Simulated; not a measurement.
# Al2O3 (R-3c): H_O, q = +1

Aim: the structure, spin and electronic states of H_O in Al2O3 (R-3c) with charge +1. The model is a cell of 80 host atoms with 1 O taken out and 1 H put in.

Main program and level: unnamed code; plane-wave PAW DFT, PBE; relaxation and single points of a defect supercell at fixed charge in a uniform background.

### Step 1. The starting structure

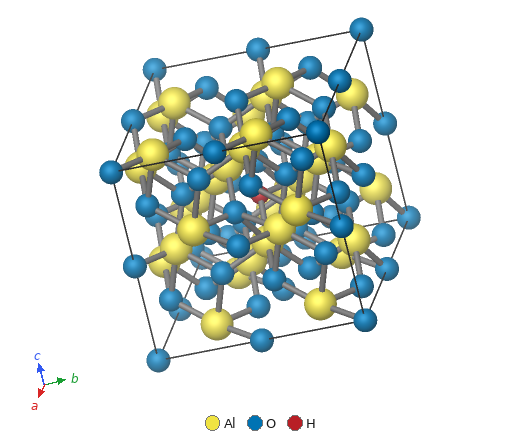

Start, viewed slightly off an axis; aluminium yellow, oxygen blue, hydrogen red. Bonds to atoms that aren't drawn are left out. Some periodic images of atoms are drawn too.

The cell holds 80 atoms: 32 Al, 47 O and 1 H. Its edges and angles: a = 10.361 Å, b = 10.361 Å, c = 10.361 Å, α = 55.3°, β = 55.3°, γ = 55.3°. It derives from Al2O3 (space group R-3c). Nearest the centre at fractional (0.625, 0.278, 0.472): H49 at 0.00 Å, Al2 at 1.87 Å, Al41 at 1.87 Å, Al53 at 1.99 Å, Al54 at 1.99 Å, O16 at 2.55 Å, O80 at 2.55 Å, O18 at 2.65 Å. The cell carries charge +1.

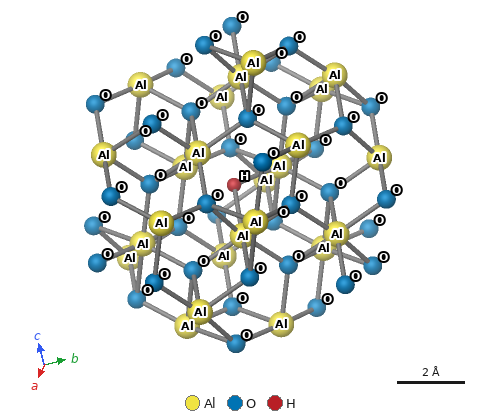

The atoms within 5 Å of the centre.

Known beforehand: the electronic dielectric constant, (3.29, 3.29, 3.26), and the static one, (9.66, 9.66, 11.75), from a response run on this crystal (DFPT, PBEsol) at that run's own cell.

The cell's shortest repeat is 9.6 Å.

### Step 2. Relaxing the atoms, PBE

Random displacements of about 0.05 Å break the site symmetry at the start, so that the relaxation can reach a distorted minimum if there is one. Forces are taken at the zone centre alone. The cell holds 1 electron fewer than the neutral one, with a uniform background that keeps it neutral on the whole.

The input, qp1.relax_smeared/input.yaml:

```yaml
crystal:
  lattice:
    - [4.80788353, 2.77583285, 8.7484142]
    - [-4.80788353, 2.77583285, 8.7484142]
    - [0.0, -5.5516657, 8.7484142]
  atoms:
    - { symbol: Al, position: [0.32394385, 0.32394385, 0.32394385] }
    - { symbol: Al, position: [0.42605615, 0.42605615, 0.42605615] }
    - { symbol: Al, position: [0.07394385, 0.07394385, 0.07394385] }
    - { symbol: Al, position: [0.17605615, 0.17605615, 0.17605615] }
    - { symbol: O, position: [0.22192543, 0.02807457, 0.375] }
    - { symbol: O, position: [0.47192543, 0.125, 0.27807457] }
    - { symbol: O, position: [0.02807457, 0.375, 0.22192543] }
    - { symbol: O, position: [0.375, 0.22192543, 0.02807457] }
    - { symbol: O, position: [0.125, 0.27807457, 0.47192543] }
    - { symbol: O, position: [0.27807457, 0.47192543, 0.125] }
    - { symbol: Al, position: [0.32394385, 0.32394385, 0.82394385] }
    - { symbol: Al, position: [0.42605615, 0.42605615, 0.92605615] }
    - { symbol: Al, position: [0.07394385, 0.07394385, 0.57394385] }
    - { symbol: Al, position: [0.17605615, 0.17605615, 0.67605615] }
    - { symbol: O, position: [0.22192543, 0.02807457, 0.875] }
    - { symbol: O, position: [0.47192543, 0.125, 0.77807457] }
    - { symbol: O, position: [0.02807457, 0.375, 0.72192543] }
    - { symbol: O, position: [0.375, 0.22192543, 0.52807457] }
    - { symbol: O, position: [0.125, 0.27807457, 0.97192543] }
    - { symbol: O, position: [0.27807457, 0.47192543, 0.625] }
    - { symbol: Al, position: [0.32394385, 0.82394385, 0.32394385] }
    - { symbol: Al, position: [0.42605615, 0.92605615, 0.42605615] }
    - { symbol: Al, position: [0.07394385, 0.57394385, 0.07394385] }
    - { symbol: Al, position: [0.17605615, 0.67605615, 0.17605615] }
    - { symbol: O, position: [0.22192543, 0.52807457, 0.375] }
    - { symbol: O, position: [0.47192543, 0.625, 0.27807457] }
    - { symbol: O, position: [0.02807457, 0.875, 0.22192543] }
    - { symbol: O, position: [0.375, 0.72192543, 0.02807457] }
    - { symbol: O, position: [0.125, 0.77807457, 0.47192543] }
    - { symbol: O, position: [0.27807457, 0.97192543, 0.125] }
    - { symbol: Al, position: [0.32394385, 0.82394385, 0.82394385] }
    - { symbol: Al, position: [0.42605615, 0.92605615, 0.92605615] }
    - { symbol: Al, position: [0.07394385, 0.57394385, 0.57394385] }
    - { symbol: Al, position: [0.17605615, 0.67605615, 0.67605615] }
    - { symbol: O, position: [0.22192543, 0.52807457, 0.875] }
    - { symbol: O, position: [0.47192543, 0.625, 0.77807457] }
    - { symbol: O, position: [0.02807457, 0.875, 0.72192543] }
    - { symbol: O, position: [0.375, 0.72192543, 0.52807457] }
    - { symbol: O, position: [0.125, 0.77807457, 0.97192543] }
    - { symbol: O, position: [0.27807457, 0.97192543, 0.625] }
    - { symbol: Al, position: [0.82394385, 0.32394385, 0.32394385] }
    - { symbol: Al, position: [0.92605615, 0.42605615, 0.42605615] }
    - { symbol: Al, position: [0.57394385, 0.07394385, 0.07394385] }
    - { symbol: Al, position: [0.67605615, 0.17605615, 0.17605615] }
    - { symbol: O, position: [0.72192543, 0.02807457, 0.375] }
    - { symbol: O, position: [0.97192543, 0.125, 0.27807457] }
    - { symbol: O, position: [0.52807457, 0.375, 0.22192543] }
    - { symbol: O, position: [0.875, 0.22192543, 0.02807457] }
    - { symbol: H, position: [0.625, 0.27807457, 0.47192543] }
    - { symbol: O, position: [0.77807457, 0.47192543, 0.125] }
    - { symbol: Al, position: [0.82394385, 0.32394385, 0.82394385] }
    - { symbol: Al, position: [0.92605615, 0.42605615, 0.92605615] }
    - { symbol: Al, position: [0.57394385, 0.07394385, 0.57394385] }
    - { symbol: Al, position: [0.67605615, 0.17605615, 0.67605615] }
    - { symbol: O, position: [0.72192543, 0.02807457, 0.875] }
    - { symbol: O, position: [0.97192543, 0.125, 0.77807457] }
    - { symbol: O, position: [0.52807457, 0.375, 0.72192543] }
    - { symbol: O, position: [0.875, 0.22192543, 0.52807457] }
    - { symbol: O, position: [0.625, 0.27807457, 0.97192543] }
    - { symbol: O, position: [0.77807457, 0.47192543, 0.625] }
    - { symbol: Al, position: [0.82394385, 0.82394385, 0.32394385] }
    - { symbol: Al, position: [0.92605615, 0.92605615, 0.42605615] }
    - { symbol: Al, position: [0.57394385, 0.57394385, 0.07394385] }
    - { symbol: Al, position: [0.67605615, 0.67605615, 0.17605615] }
    - { symbol: O, position: [0.72192543, 0.52807457, 0.375] }
    - { symbol: O, position: [0.97192543, 0.625, 0.27807457] }
    - { symbol: O, position: [0.52807457, 0.875, 0.22192543] }
    - { symbol: O, position: [0.875, 0.72192543, 0.02807457] }
    - { symbol: O, position: [0.625, 0.77807457, 0.47192543] }
    - { symbol: O, position: [0.77807457, 0.97192543, 0.125] }
    - { symbol: Al, position: [0.82394385, 0.82394385, 0.82394385] }
    - { symbol: Al, position: [0.92605615, 0.92605615, 0.92605615] }
    - { symbol: Al, position: [0.57394385, 0.57394385, 0.57394385] }
    - { symbol: Al, position: [0.67605615, 0.67605615, 0.67605615] }
    - { symbol: O, position: [0.72192543, 0.52807457, 0.875] }
    - { symbol: O, position: [0.97192543, 0.625, 0.77807457] }
    - { symbol: O, position: [0.52807457, 0.875, 0.72192543] }
    - { symbol: O, position: [0.875, 0.72192543, 0.52807457] }
    - { symbol: O, position: [0.625, 0.77807457, 0.97192543] }
    - { symbol: O, position: [0.77807457, 0.97192543, 0.625] }
  host:
    repeats: [2, 2, 2]
    atoms:
      - { symbol: Al, position: [0.64788771, 0.64788771, 0.64788771] }
      - { symbol: Al, position: [0.85211229, 0.85211229, 0.85211229] }
      # ... 8 more atoms of the perfect host
total_charge: 1
basis:
  ecutwfc: 420
  xc_grid: 2
hamiltonian:
  xc: pbe
  pseudopotentials: { kind: paw, paw: { folder: soft_1 } }
kpoints:
  mp_grid: { grid: [1, 1, 1] }
scf:
  occupations: { method: fermi_dirac, width: 0.01 }
  max_iter: 60
output:
  forces: true
  charged_corrections:
    epsilon: [3.29, 3.29, 3.26]
    static_epsilon: [9.66, 9.66, 11.75]
    defect_position: [0.625, 0.278075, 0.471925]
relax:
  f_tol: 0.01
  max_steps: 80
  random_displacement: { amplitude: 0.05, seed: 3378 }
checkpoint:
  write: "../qp1.relax_smeared.run"
  compress: false
  write_wavefunctions: true
  write_every: 100000
```

Command:

```console
$ dft run input.yaml --threads 4 --pin off --max-ram 7536MiB --backend cpu --events-out ev --progress --plain --runs-dir out
```

Numbers of over 12 decimals in the logs are rounded to 6 here.

Output:

```text
[... repeated set-up lines and file paths are left out, and long positions are rounded to six places ...]
Engine: dft, aarch64-unknown-linux-gnu
Pseudopotentials: kind: paw
Pseudopotential: Al, paw, valence charge 3, recommended cutoff 420 eV (normal), soft_1/Al.paw
Pseudopotential: O, paw, valence charge 6, recommended cutoff 420 eV (normal), soft_1/O.paw
Pseudopotential: H, paw, valence charge 1, recommended cutoff 420 eV (normal), soft_1/H.paw
Functional definition: PBE
  parameter kappa = 0.804
  parameter beta = 0.066725
  exchange = pbe_x(kappa = kappa, mu = beta*pi^2/3)
  correlation = pbe_c(beta = beta)
Crystal: 80 atoms, lattice volume = 700.532 Å³
Basis set: ecut = 420 eV, 13721 PW (Γ), exchange–correlation on 144×144×144 points (8 copies of the dense FFT grid, shifted against one another)
Bands: 269, of which v1, the nominal top of the filled ones, is band 189 counted from 1 (188 counted from 0)
Symmetry: 1 space group operations
k-points: 1
Non-local potential: Al, projectors of the file, l = 0: 2, l = 1: 2, l = 2: 1
Non-local potential: O, projectors of the file, l = 0: 2, l = 1: 2, l = 2: 1
Non-local potential: H, projectors of the file, l = 0: 2, l = 1: 1
PAW form: soft (Blöchl's): semilocal exchange-correlation on the pseudo side does not see the compensation charge
PAW one-centre angular grid: Al, 110 points (default); XC on 64 Gauss nodes
PAW one-centre angular grid: O, 110 points (default); XC on 64 Gauss nodes
PAW one-centre angular grid: H, 110 points (default); XC on 64 Gauss nodes
Initial density: superposition of atomic densities (chi_scale 0.1, normalization cell, long waves kept (reshape's long-wave potential 0.27 eV rms))
Initial wavefunctions: pseudopotential atomic-orbital guess
Functional: x = pbe(κ = 0.804, μ = 0.219515), c = pbe(β = 0.066725)
SCF iter   1: F=—  HF=-44041.197374 eV  |F-HF|=—  |Δ(HF+E_count)|=         —  Δρ=1.32e-1  dr2=1.15e2  ethr=3.10e-3  ⟨swp⟩=6.0  Hψ=1161  notcnv=0  defer=40
preconditioner: auto → Resta (q_TF=auto, 2.462 Å⁻¹)  ε∞=3.3  [insulator: Δε(μ)=6.453 eV  Ē_g=17.973 eV  σ=0.010 eV  W_gap=1.00  n_scr=174 (ndim 8)  ℏωp=27.3 eV  f_vac=0.000  D(μ)=0.00/eV (n_scr^D=0)  ε∞_Penn≈3.3]
SCF iter   2: F=—  HF=-44011.138053 eV  |F-HF|=—  |Δ(HF+E_count)|=    3.01e1  Δρ=4.38e-2  dr2=6.56e0  ethr=3.10e-3  ⟨swp⟩=3.0  Hψ=507  notcnv=0  defer=76
SCF iter   3: F=—  HF=-44010.283707 eV  |F-HF|=—  |Δ(HF+E_count)|=   8.54e-1  Δρ=2.23e-2  dr2=2.03e0  ethr=1.73e-3  ⟨swp⟩=2.0  Hψ=314  notcnv=0  defer=76
SCF iter   4: F=—  HF=-44010.231688 eV  |F-HF|=—  |Δ(HF+E_count)|=   5.20e-2  Δρ=2.14e-3  dr2=1.90e-2  ethr=5.37e-4  ⟨swp⟩=2.0  Hψ=339  notcnv=0  defer=76
SCF iter   5: F=—  HF=-44010.241188 eV  |F-HF|=—  |Δ(HF+E_count)|=   9.50e-3  Δρ=1.22e-3  dr2=7.01e-3  ethr=5.02e-6  ⟨swp⟩=2.0  Hψ=386  notcnv=0  defer=76
SCF iter   6: F=—  HF=-44010.242030 eV  |F-HF|=—  |Δ(HF+E_count)|=   8.42e-4  Δρ=3.08e-4  dr2=5.76e-4  ethr=1.85e-6  ⟨swp⟩=2.0  Hψ=362  notcnv=0  defer=76
SCF iter   7: F=—  HF=-44010.242917 eV  |F-HF|=—  |Δ(HF+E_count)|=   8.87e-4  Δρ=1.23e-4  dr2=8.44e-5  ethr=1.52e-7  ⟨swp⟩=2.0  Hψ=365  notcnv=0  defer=76
SCF iter   8: F=—  HF=-44010.242931 eV  |F-HF|=—  |Δ(HF+E_count)|=   1.39e-5  Δρ=3.84e-5  dr2=7.92e-6  ethr=2.23e-8  ⟨swp⟩=2.0  Hψ=377  notcnv=0  defer=76
SCF iter   9: F=-44010.242931 eV  HF=-44010.242931 eV  |F-HF|=2.93e-8  |Δ(HF+E_count)|=   4.94e-7  Δρ=5.93e-6  dr2=2.05e-7  ethr=6.61e-10  ⟨swp⟩=4.0  Hψ=758  notcnv=0
SCF 1 converged in 9 iterations: F = -44010.242931 eV  dr2 = 2.05e-7
  greatest PAW one-centre occupation: 0.859 electrons in one spin orbital (limit 2), on the O atom at site 17 (counted from 0), in its partial waves of l = 0
relax step   1: F+E_penalty+E_count = -44010.24293102 eV  Δ(F+E_penalty+E_count) = +0.000e0 eV  max|allowed force component| = 2.618e0 eV/Å  Δτ_max = 0.0000 Å  (9 SCF iters, dr2 threshold 2.50e-6 eV, accepted)
[... the SCF cycles and remarks between the steps are left out from here to the last step ...]
relax step   2: F+E_penalty+E_count = -44012.19123037 eV  Δ(F+E_penalty+E_count) = -1.948e0 eV  max|allowed force component| = 1.012e0 eV/Å  Δτ_max = 0.1169 Å  (6 SCF iters, dr2 threshold 1.00e-4 eV, accepted)
relax step   3: F+E_penalty+E_count = -44012.78353559 eV  Δ(F+E_penalty+E_count) = -5.923e-1 eV  max|allowed force component| = 6.955e-1 eV/Å  Δτ_max = 0.2000 Å  (5 SCF iters, dr2 threshold 6.40e-5 eV, accepted)
relax step   4: F+E_penalty+E_count = -44012.92229502 eV  Δ(F+E_penalty+E_count) = -1.388e-1 eV  max|allowed force component| = 1.087e-1 eV/Å  Δτ_max = 0.2000 Å  (5 SCF iters, dr2 threshold 7.23e-5 eV, accepted)
relax step   5: F+E_penalty+E_count = -44012.92812692 eV  Δ(F+E_penalty+E_count) = -5.832e-3 eV  max|allowed force component| = 2.447e-2 eV/Å  Δτ_max = 0.0318 Å  (5 SCF iters, dr2 threshold 7.38e-7 eV, accepted)
SCF iter   1: F=—  HF=-44012.928314 eV  |F-HF|=—  |Δ(HF+E_count)|=         —  Δρ=2.51e-4  dr2=4.00e-4  ethr=1.76e-6  ⟨swp⟩=5.0  Hψ=629  notcnv=0  defer=76
SCF iter   2: F=—  HF=-44012.928227 eV  |F-HF|=—  |Δ(HF+E_count)|=   8.69e-5  Δρ=1.31e-4  dr2=1.10e-4  ethr=1.06e-7  ⟨swp⟩=1.0  Hψ=310  notcnv=0  defer=76
SCF iter   3: F=—  HF=-44012.928184 eV  |F-HF|=—  |Δ(HF+E_count)|=   4.30e-5  Δρ=4.20e-5  dr2=8.64e-6  ethr=2.90e-8  ⟨swp⟩=2.0  Hψ=334  notcnv=0  defer=76
SCF iter   4: F=—  HF=-44012.928723 eV  |F-HF|=—  |Δ(HF+E_count)|=   5.39e-4  Δρ=1.09e-5  dr2=5.14e-7  ethr=2.29e-9  ⟨swp⟩=2.0  Hψ=381  notcnv=0  defer=76
SCF iter   5: F=-44012.928723 eV  HF=-44012.928723 eV  |F-HF|=3.35e-9  |Δ(HF+E_count)|=   3.54e-8  Δρ=2.07e-6  dr2=2.37e-8  ethr=2.65e-11  ⟨swp⟩=4.0  Hψ=758  notcnv=0
SCF 6 converged in 5 iterations: F = -44012.928723 eV  dr2 = 2.37e-8
relax step   6: F+E_penalty+E_count = -44012.92872301 eV  Δ(F+E_penalty+E_count) = -5.961e-4 eV  max|allowed force component| = 6.368e-3 eV/Å  Δτ_max = 0.0048 Å  (5 SCF iters, accepted)
NSCF: frozen V_eff on 1 k-points
the band table was solved once a step of the walk had ended and its energy, with any forces and stress, was formed, with the checks that follow a solve (1297 applications of the Hamiltonian). They found nothing against the state; [...]
SCF converged after 5 iterations
Free energy (F): -44012.928723 eV
Harris-Foulkes:  -44012.928723 eV  (|F-HF|=3.35e-9)
Internal energy: -44012.928723 eV  (E = F + TS)
E sigma→0 (E₀):  -44012.928723 eV
Fermi energy:    10.231941 eV
--- Per-component energies (eV) ---
  E_band       = 376.836541
  E_kinetic    = 8917.271439
  E_local      = -15904.238333  (includes V_loc(G=0)·N_el)
  E_nonlocal   = 2746.690186
  E_hartree    = 6067.931339
  E_xc         = -4652.864550
  E_vxc        = -5339.706450  (∫ρ·V_xc dr)
  E_paw        = -22692.611374  (= ΣΔE_a)
  E_vpaw       = -2179.079800  (= ΣTr[D̂ρ^β])
  E_aug_tail   = 0.036141  (compensation charges beyond the density's cutoff)
  E_ewald      = -18495.143571
  E_smearing   = -0.000000  (= −TS)
  E_closure    = -0.000000  (closes the sum)
  E_deformation_potential = 18.042806  (in the stress; not in F)
  Σ components = -44012.928723   (vs F -44012.928723, Δ=0.00e0)
--- Forces (eV/Å), atoms counted from 1 ---
  atom   1  Al    -0.00102979     0.00024757    -0.00357769
  atom   2  Al    -0.00118416    -0.00231731     0.00235612
  [... 13 atoms left out ...]
  atom  16  O      0.00076014     0.00096672    -0.00047786
  [... 1 atom left out ...]
  atom  18  O      0.00281946     0.00355514     0.00593249
  [... 22 atoms left out ...]
  atom  41  Al    -0.00069568    -0.00312338    -0.00140954
  [... 7 atoms left out ...]
  atom  49  H     -0.00074020     0.00046752    -0.00154904
  [... 3 atoms left out ...]
  atom  53  Al    -0.00057863    -0.00290077     0.00075849
  atom  54  Al     0.00362211     0.00009620    -0.00305056
  [... 3 atoms left out ...]
  atom  58  O     -0.00257901    -0.00045473    -0.00636840
  [... 6 atoms left out ...]
  atom  65  O      0.00182493    -0.00209040    -0.00435201
  [... 14 atoms left out ...]
  atom  80  O     -0.00231325     0.00363082    -0.00063940
  max |Σ_I F_I| component: 1.19e-5 eV/Å
--- Charged-cell corrections in eV (Makov–Payne, q = +1.000 e, ε = [9.660, 9.660, 11.750]) ---
  F (periodic)     = -44012.928723  (uncorrected; the corrections below are reported, never added to it)
  E_corr1          = +0.227064  (monopole, q²α_M/2ε̄L, of the cell on which ε is isotropic)
  F Makov-Payne    = -44012.701659  (F + E_corr1; no measured alignment; for a localised charge, not one spread in a band: unchecked)
  no potential alignment in this run, which stands beside a crystal: run the host's input off dft write-host-input, and read the two finished runs by dft place-levels (neither reads a slab, a wire or a sheet, whose cell leaves a vacuum)
--- Band table (eV) ---
  k-point 0: bands = ["-11.7097", "-10.8278", "-10.7592", "-10.7274", [... 261 left out ...] "20.1105", "20.1209", "20.1312", "20.1591"]
--- Relaxed structure (6 steps of the walk, 6 accepted, 0 SCFs on fresh bases) ---
  F+E_penalty+E_count = -44012.92872301 eV   max|allowed force component| = 6.368e-3 eV/Å
  atoms:
    - { symbol: Al, position: [0.322466, 0.323173, 0.322098] }
    - { symbol: Al, position: [0.414633, 0.433524, 0.421669] }
    [... 13 atoms left out ...]
    - { symbol: O, position: [0.475473, 0.127961, 0.770109] }
    [... 1 atom left out ...]
    - { symbol: O, position: [0.377289, 0.223028, 0.527106] }
    [... 22 atoms left out ...]
    - { symbol: Al, position: [0.834353, 0.328427, 0.316556] }
    [... 7 atoms left out ...]
    - { symbol: H, position: [0.624507, 0.290499, 0.459628] }
    [... 3 atoms left out ...]
    - { symbol: Al, position: [0.569472, 0.063768, 0.580280] }
    - { symbol: Al, position: [0.679483, 0.169848, 0.686333] }
    [... 3 atoms left out ...]
    - { symbol: O, position: [0.871656, 0.223029, 0.527076] }
    [... 6 atoms left out ...]
    - { symbol: O, position: [0.721561, 0.526579, 0.374485] }
    [... 14 atoms left out ...]
    - { symbol: O, position: [0.773476, 0.979978, 0.622169] }
```

It took 54 s on 4 threads of Arm Neoverse N1, shared host; peak memory 0.94 GiB; 3.1 min of CPU time.

Step by step:

```csv
step,energy less that of the first step (eV),largest force component (eV/Å)
1,0.0000,2.6177
2,-1.9483,1.0122
3,-2.5406,0.6955
4,-2.6794,0.1087
5,-2.6852,0.0245
6,-2.6858,0.0064
```

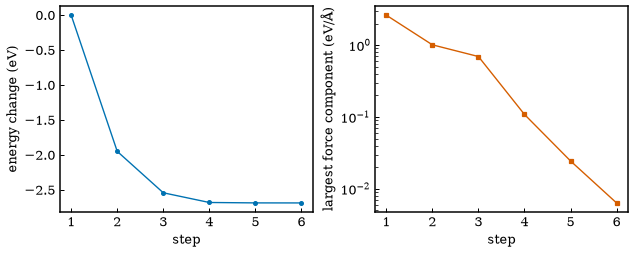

Energy and largest force along the relaxation.

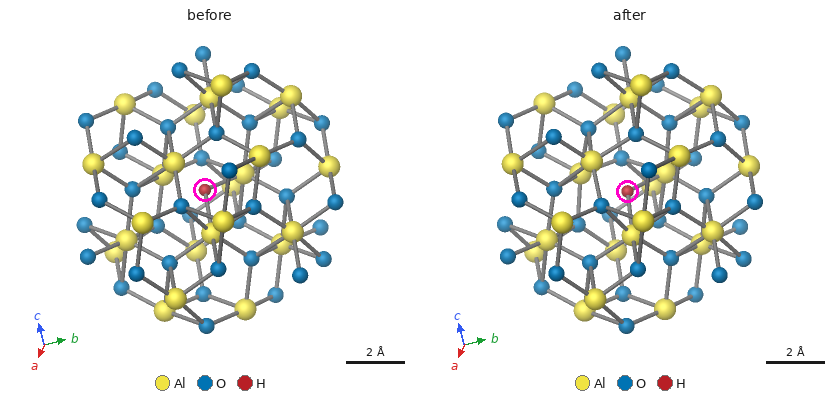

Before and after: the atoms that start within 5 Å of the centre. H49, which moves most, is ringed if it is among them.

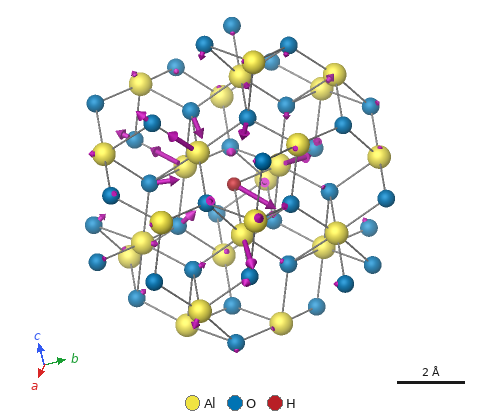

Displacements in the relaxation from the typed sites near the centre, exaggerated, the mean shift taken out; the longest in the cell stands for 0.12 Å.

The atoms that moved most (Å, from the sites as typed, ahead of the random displacement, the mean shift of all atoms taken out):

```csv
atom,dx,dy,dz,length
H49,-0.058,0.100,0.000,0.116
Al41,0.033,0.081,0.069,0.112
Al2,-0.086,0.012,-0.069,0.111
Al54,0.051,-0.066,0.069,0.108
Al53,0.032,-0.077,-0.069,0.108
O16,0.007,0.061,-0.009,0.062
O80,-0.056,0.024,0.009,0.062
O45,-0.040,-0.006,0.039,0.056
```

The largest force component ends at 0.0064 eV/Å, within the tolerance of 0.01 eV/Å. The energy fell by 2.69 eV, counted from the randomly displaced start.

Neighbours of H49 at the end:

```csv
atom,distance (Å)
Al41,1.928
Al2,1.929
Al54,2.185
Al53,2.185
O16,2.589
O80,2.589
O58,2.642
O18,2.642
O65,2.666
O47,2.666
```

(Continued in part 2 of 2.)

[Logs are printed without paths, hosts, clocks, repeated set-up lines and the standing remarks that a program may print on its own settings, such as how far it seeks lower states.]

[Hosts, paths, dates, database ids (printed as entryN), source tags and the programs' standing remarks are cut or masked in the printed files.]

[A defect's name tells the site on which it was built; relaxed atoms can leave that site.]

[For some hosts the program warned that the k-mesh of the response run may be too coarse for force constants and the static dielectric constant; such warnings are not shown here.]
